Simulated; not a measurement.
# How the atoms sit in Hf₅Ge₃

Hf₅Ge₃ (space group P6₃/mcm, No. 193), a = 7.996 Å and c = 5.566 Å. The picture shows the structure after relaxing cell and atoms with PBE.

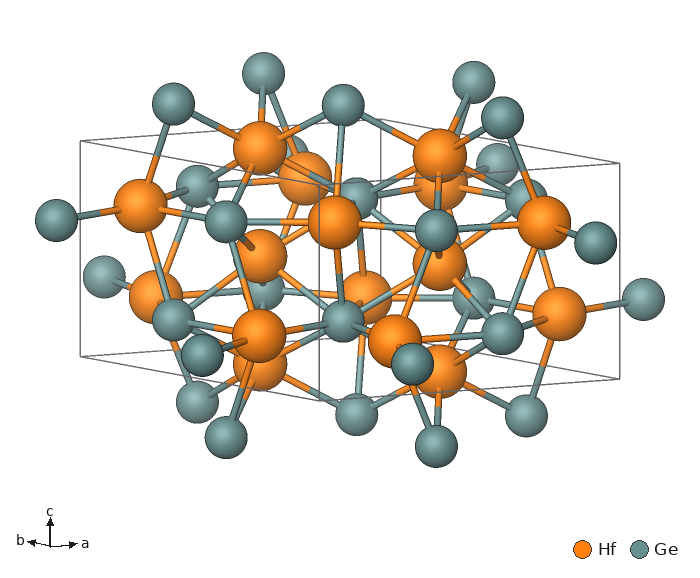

The frame is the conventional cell. Atoms beyond the cell are drawn where they complete the neighbours of those inside.

Of the 10 Hf atoms in the cell, 4 have six Ge neighbours, 2.84 Å away. The other 6 have five Ge neighbours, two at 2.74 Å and three at 2.87–2.99 Å. Each Ge is bound to nine Hf. Taken together, the bonds run through the whole crystal in three dimensions.

With 2 formula units in a cell of 308.2 Å³ the density is 11.96 g/cm³. Whether Hf₅Ge₃ takes this structure at room conditions isn't tested here.

The run (cell relaxation, PBE, Hf5Ge3, 16 atoms, k-mesh 6×6×7, cutoff 420 eV) took 3.2 min on 4 threads of Arm Neoverse V2, shared host.
